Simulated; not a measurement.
**ZrN: density, localisation and related maps**

Input

```
crystal:
  lattice:
    - [0.0, 2.28423, 2.3527569]
    - [2.28423, 0.0, 2.3527569]
    - [2.28423, 2.28423, 0.0]
  atoms:
    - { symbol: Zr, position: [0.0, 0.0, 0.0] }
    - { symbol: "N", position: [0.5, 0.5, 0.5] }
kpoints:
  mp_grid: { grid: [9, 9, 9] }
scf:
  occupations: { method: fermi_dirac, width: 0.01 }
hamiltonian:
  xc: pbesol
  pseudopotentials: { kind: paw }
output:
  forces: true
  stress: true
  eigenvalues: true
  efg: { contact_densities: true }
  write_density: true
  write_potential: true
  elf: true
  volumetric_format: npy
```

Launched as:

```sh
dft run input.yaml --threads 1 --pin off --max-ram 3072MiB --backend cpu --events-out ev --progress --plain --runs-dir out
```

Below, planes, directions and counts refer to the conventional cell (a = 3.23 Å, b = 3.23 Å, c = 4.71 Å, α = 90.00°, β = 90.00°, γ = 90.00°).

Space group I4/mmm; changed on purpose from its base cell (zz strain of +3 %, PAW files); computed pressure about −10 GPa in this cell; computed without spin polarisation.

All numbers below come from DFT, PBEsol, PAW with the program's default frozen-core files, scalar-relativistic.

In a PAW calculation such maps are meaningful between the atoms, not at the nuclei.

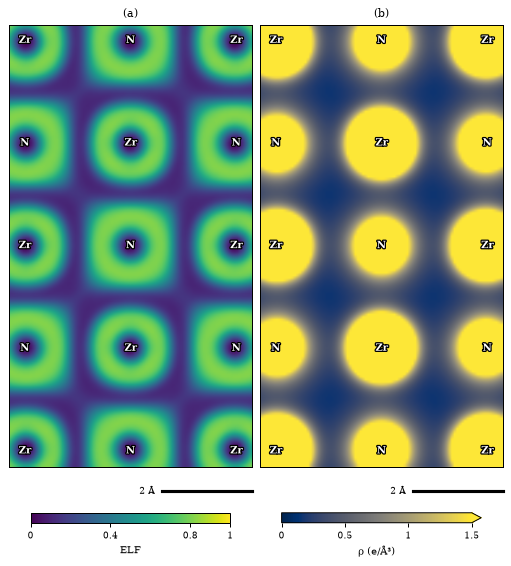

Figure 1. (a) electron localisation function; (b) valence electron density on the (110) plane of the conventional cell.

Describe what can be read from this map.

Answer. The section cuts through Zr and N sites. Zr–N (2.28 Å): ρ at the midpoint is about 0.47 e/Å³; the ELF peaks at about 0.80 in the valence shell of N, 0.7 Å from its nucleus, and drops to about 0.15 between the two atoms; no shared electron pair shows on this line. Zr–N (2.35 Å): ρ is about 0.4 e/Å³ halfway; the ELF peaks at about 0.80 in the valence shell of N, 0.6 Å from its nucleus, and drops to about 0.15 between the two atoms (no shared electron pair shows on this line). Between the atoms the lowest density in this plane is 0.16 e/Å³. The features right at Zr lie inside the PAW spheres, where the map follows smoothed inner orbitals and isn't to be read closely.

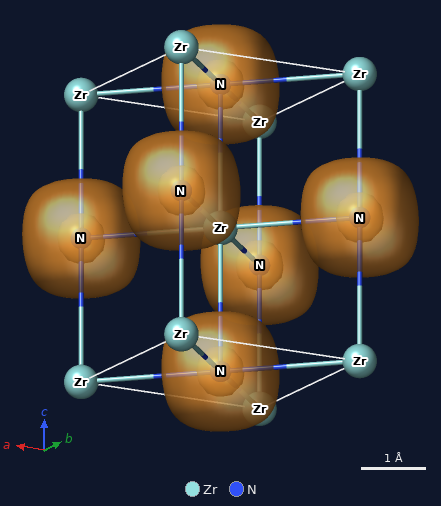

Figure 2. Isosurface of the electron localisation function at 0.6 (orange), seen at an oblique angle. Only the valence region is drawn (cores and ρ < 0.01 e/Å³ removed). Sticks mark near contacts.

Describe the localisation domains.

Answer. The surface consists of two regions wrapped around N (the valence shell of each), counted in one cell of 4 atoms. Regions shared between cells count once.

The run behind this (2 atoms in its input) took 3.8 s of wall time on one thread of Arm Neoverse V1, with a peak memory of 0.35 GiB. The host was shared, and the program was a development build.
